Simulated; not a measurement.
# Atomic motion in the optical modes of Hg₂Br₂

Kuzminite (Hg₂Br₂, space group I4/mmm, No. 139). Drawn are two of the zone-centre modes. The arrows give direction and relative size of each atom's displacement. Modes computed with PBEsol+D3(BJ) by linear response (a plane-wave cutoff of 420 eV and 8 × 8 × 8 k-points), at the computed lattice constants.

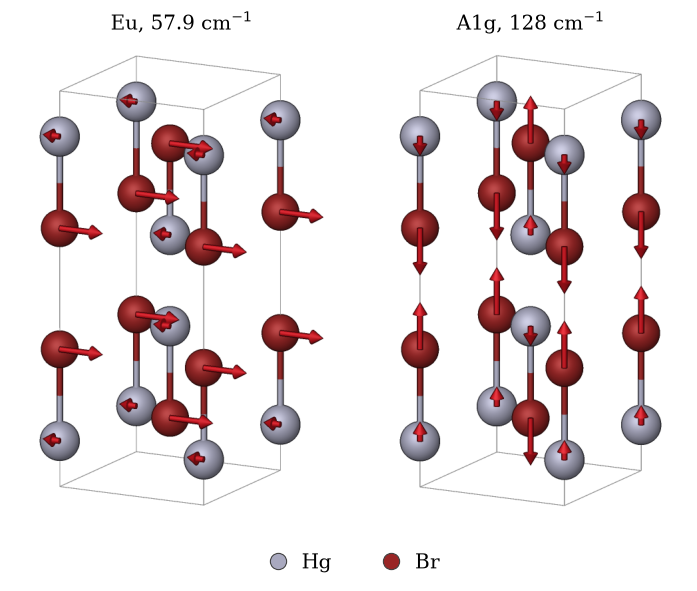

The Eu mode at 57.9 cm⁻¹ is twofold, so the motion can also point elsewhere; in it Br has 72 % of the kinetic energy. The A1g mode at 128 cm⁻¹: Br has 69 % of the kinetic energy.

Run time: 33 s on 8 threads of Intel Xeon Platinum 8488C (Sapphire Rapids), shared host (DFPT phonons, PBEsol+D3(BJ), HgBr, 4 atoms, k-mesh 8×8×8, cutoff 420 eV).
